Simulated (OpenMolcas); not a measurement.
## Multiconfigurational calculation, with input and output: Ni³⁺

Ni³⁺, among 6 point charges of −1.3 e at 2.06 Å, tetragonal octahedron (D4h), axial distortion 0.93, whose field is part of the energies. Computed at this level: state-averaged SS-CASPT2, IPEA shift 0.25, imaginary shift 0.1 hartree, closed shells 3s 3p correlated, active space 7 electrons in the shell 3d, basis ANO-RCC-VDZP, DKH2 scalar Hamiltonian, spin-orbit coupling by RASSI with atomic mean-field integrals (OpenMolcas).

## Summary

- outcome: converged
- energy of the lowest spin-free term: −1523.48906 hartree
- energy of the lowest spin-orbit level: −1523.49403 hartree
- CASPT2 correlation energy: −0.3682 hartree
- largest spread among components of a term: 0.0 cm⁻¹
- lowest reference weight: 0.946
- hardware: 1 thread of Arm Neoverse V1, 24 GiB of memory available, shared host
- wall time: 3.3 s

## Notes

Limits: point charges lack covalency, field too small at true ligand charges; small active space favours high spin, ground spin may be wrong.

## Input file
```
&GATEWAY
Coord
1

Ni 0.0 0.0 0.0
Basis=ANO-RCC-VDZP
Group=XYZ
NoMove
AngMom=0.0 0.0 0.0
AMFI
XField
3 Angstrom 0
2.060000 0.000000 0.000000 -1.300000
0.000000 2.060000 0.000000 -1.300000
0.000000 0.000000 1.915800 -1.300000
&SEWARD
&RASSCF
FileOrb=start.orb
Symmetry=1
Spin=4
nActEl=7 0 0
Inactive=3 6
Ras2=5 0
CIRoot=10 10 1
SDav=10
CIMx=300
Iter=120 100
PrWF=0.3
OrbListing=Nothing
MaxOrb=0
>>> COPY $Project.JobIph JOB001
&RASSCF
FileOrb=start.orb
Symmetry=1
Spin=2
nActEl=7 0 0
Inactive=3 6
Ras2=5 0
CIRoot=40 40 1
SDav=40
CIMx=300
Iter=120 100
PrWF=0.3
OrbListing=Nothing
MaxOrb=0
>>> COPY $Project.JobIph JOB002
&RASSI
NrOfJobIphs=2 10 40
1 2 3 4 5 6 7 8 9 10
1 2 3 4 5 6 7 8 9 10 11 12 13 14 15 16 17 18 19 20 21 22 23 24 25 26 27
28 29 30 31 32 33 34 35 36 37 38 39 40
IphNames
JOB001
JOB002
EJob
SpinOrbit
DIPRint=1.0
SOCoupling=1000.0
Subsets=2
Property=9
'ANGMOM' 1 'ANGMOM' 2 'ANGMOM' 3 'MLTPL  1' 1 'MLTPL  1' 2 'MLTPL  1' 3
'AMFI' 1 'AMFI' 2 'AMFI' 3
SOProperty=3
'ANGMOM' 1 'ANGMOM' 2 'ANGMOM' 3
>>> COPY JOB001 $Project.JobIph
&CASPT2
Multistate=10 1 2 3 4 5 6 7 8 9 10
NoMult
Frozen=2 3
IPEA=0.25
Imaginary=0.1
MaxIter=60
WThr=0.0 0.3 0.05
PrWF=0.5
NoMix
>>> COPY JOB002 $Project.JobIph
&CASPT2
Multistate=40 1 2 3 4 5 6 7 8 9 10 11 12 13 14 15 16 17 18 19 20 21 22
23 24 25 26 27 28 29 30 31 32 33 34 35 36 37 38 39 40
NoMult
Frozen=2 3
IPEA=0.25
Imaginary=0.1
MaxIter=60
WThr=0.0 0.3 0.05
PrWF=0.5
NoMix
```

The file start.orb holds starting orbitals from an earlier step. A driver script formed the levels outside the program, from RASSI's spin-orbit matrix and the CASPT2 energies (for multi-state variants, the effective Hamiltonian), averaged over the components of each term or state. The log and the time are those of the CASPT2 step.

Run as:
```bash
OMP_NUM_THREADS=1 MOLCAS_MEM=1689 MOLCAS_PROJECT=a pymolcas a.inp > a.log  # once for each step of the input, in one work folder
```

## Log (extracts)
```
--- CASPT2 ---
Orbital specifications:
      -----------------------

      Symmetry species                           1   2
                                                ag  au
      Frozen orbitals                            2   3
      Inactive orbitals                          1   3
      Active orbitals                            5   0
      Secondary orbitals                         7  13
      Deleted orbitals                           0   0
      Number of basis functions                 15  19
Type of calculation                        SS-CASPT2
      Fock operator                              state-specific
      IPEA shift                                 0.25
      Real shift                                 0.00
      Imaginary shift                            0.10
      The input orbitals will be transformed to quasi-canonical
Reference energy:       -1523.1208617199
      E2 (Non-variational):      -0.3681200418
      Shift correction:          -0.0000817133
      E2 (Variational):          -0.3682017551
      Total energy:           -1523.4890634750
      Residual norm:              0.0000003203
      Reference weight:           0.95234
      Contributions to the CASPT2 correlation energy
      Active & Virtual Only:         -0.1467312601
      One Inactive Excited:          -0.1645739862
      Two Inactive Excited:          -0.0568147955
Reference energy:       -1523.1208617199
      E2 (Non-variational):      -0.3681200393
      Shift correction:          -0.0000817133
      E2 (Variational):          -0.3682017526
      Total energy:           -1523.4890634725
      Residual norm:              0.0000003203
      Reference weight:           0.95234
      Contributions to the CASPT2 correlation energy
      Active & Virtual Only:         -0.1467312590
      One Inactive Excited:          -0.1645739855
      Two Inactive Excited:          -0.0568147948
::    CASPT2 Root  1     Total energy:  -1523.48906348
::    CASPT2 Root  2     Total energy:  -1523.48906347
::    CASPT2 Root  3     Total energy:  -1523.48779261
::    CASPT2 Root  4     Total energy:  -1523.48107886
::    CASPT2 Root  5     Total energy:  -1523.48107886
::    CASPT2 Root  6     Total energy:  -1523.47593162
::    CASPT2 Root  7     Total energy:  -1523.46560984
::    CASPT2 Root  8     Total energy:  -1523.40271470
::    CASPT2 Root  9     Total energy:  -1523.39465524
::    CASPT2 Root 10     Total energy:  -1523.39465523
--- CASPT2 ---
Orbital specifications:
      -----------------------

      Symmetry species                           1   2
                                                ag  au
      Frozen orbitals                            2   3
      Inactive orbitals                          1   3
      Active orbitals                            5   0
      Secondary orbitals                         7  13
      Deleted orbitals                           0   0
      Number of basis functions                 15  19
Type of calculation                        SS-CASPT2
      Fock operator                              state-specific
      IPEA shift                                 0.25
      Real shift                                 0.00
      Imaginary shift                            0.10
      The input orbitals will be transformed to quasi-canonical
Reference energy:       -1523.0222803530
      E2 (Non-variational):      -0.3751879517
      Shift correction:          -0.0000830890
      E2 (Variational):          -0.3752710407
      Total energy:           -1523.3975513936
      Residual norm:              0.0000001594
      Reference weight:           0.95136
      Contributions to the CASPT2 correlation energy
      Active & Virtual Only:         -0.1490957312
      One Inactive Excited:          -0.1678456364
      Two Inactive Excited:          -0.0582465841
Reference energy:       -1523.0195982714
      E2 (Non-variational):      -0.3765721329
      Shift correction:          -0.0000840139
      E2 (Variational):          -0.3766561468
      Total energy:           -1523.3962544182
      Residual norm:              0.0000001333
      Reference weight:           0.95090
      Contributions to the CASPT2 correlation energy
      Active & Virtual Only:         -0.1495461831
      One Inactive Excited:          -0.1684539415
      Two Inactive Excited:          -0.0585720082
::    CASPT2 Root  1     Total energy:  -1523.39755139
::    CASPT2 Root  2     Total energy:  -1523.39625442
::    CASPT2 Root  3     Total energy:  -1523.39614910
::    CASPT2 Root  4     Total energy:  -1523.39555240
::    CASPT2 Root  5     Total energy:  -1523.39555240
::    CASPT2 Root  6     Total energy:  -1523.39556486
::    CASPT2 Root  7     Total energy:  -1523.39556486
::    CASPT2 Root  8     Total energy:  -1523.39338681
::    CASPT2 Root  9     Total energy:  -1523.39232239
::    CASPT2 Root 10     Total energy:  -1523.37343950
::    CASPT2 Root 11     Total energy:  -1523.37343950
::    CASPT2 Root 12     Total energy:  -1523.37054074
::    CASPT2 Root 13     Total energy:  -1523.36297810
::    CASPT2 Root 14     Total energy:  -1523.36297810
::    CASPT2 Root 15     Total energy:  -1523.36283417
::    CASPT2 Root 16     Total energy:  -1523.36035430
::    CASPT2 Root 17     Total energy:  -1523.36405712
::    CASPT2 Root 18     Total energy:  -1523.35882589
::    CASPT2 Root 19     Total energy:  -1523.36317308
::    CASPT2 Root 20     Total energy:  -1523.36317308
::    CASPT2 Root 21     Total energy:  -1523.36017132
::    CASPT2 Root 22     Total energy:  -1523.35328552
::    CASPT2 Root 23     Total energy:  -1523.35328552
::    CASPT2 Root 24     Total energy:  -1523.36001420
::    CASPT2 Root 25     Total energy:  -1523.35748158
::    CASPT2 Root 26     Total energy:  -1523.35822079
::    CASPT2 Root 27     Total energy:  -1523.35323170
::    CASPT2 Root 28     Total energy:  -1523.35323170
::    CASPT2 Root 29     Total energy:  -1523.28167621
::    CASPT2 Root 30     Total energy:  -1523.28097855
```

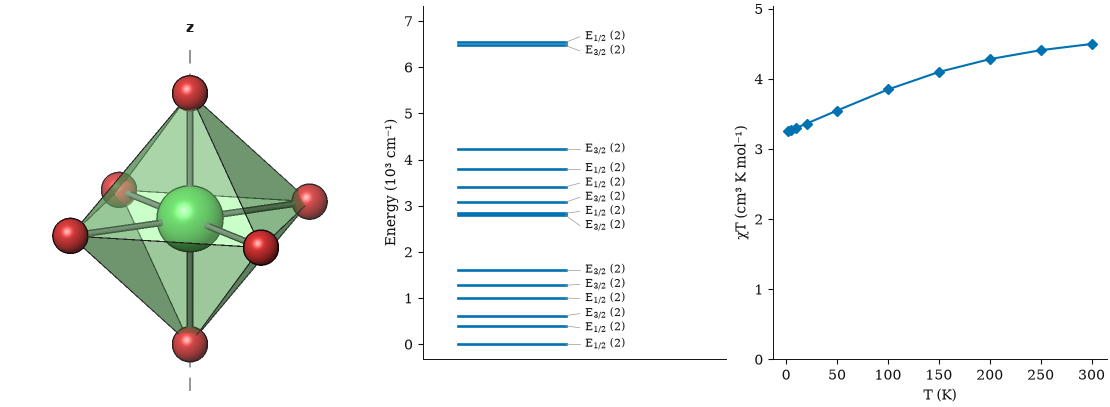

*Ni³⁺ (3d⁷) among 6 point charges of −1.3 e at 2.06 Å, arranged as: tetragonal octahedron (D4h), axial distortion 0.93, with its levels and susceptibility. Labels give the representation in O, Td, D4 or D3 as the site allows (double group for half-integer spin) where it could be assigned and, in brackets, the degeneracy; spin-free states, where drawn, share the zero of the spin-orbit levels. Powder susceptibility by Van Vleck's formula.*

The ground level is E₁/₂, a Kramers doublet, 100 % from states of spin multiplicity 4. Its principal g values are 1.73, 1.73 and 9.88, easy-axis. The next level lies at 397 cm⁻¹ (E₁/₂). χT is 3.25 cm³ K mol⁻¹ at 2 K and 4.50 at 300 K, an effective moment of 6.00 μB.
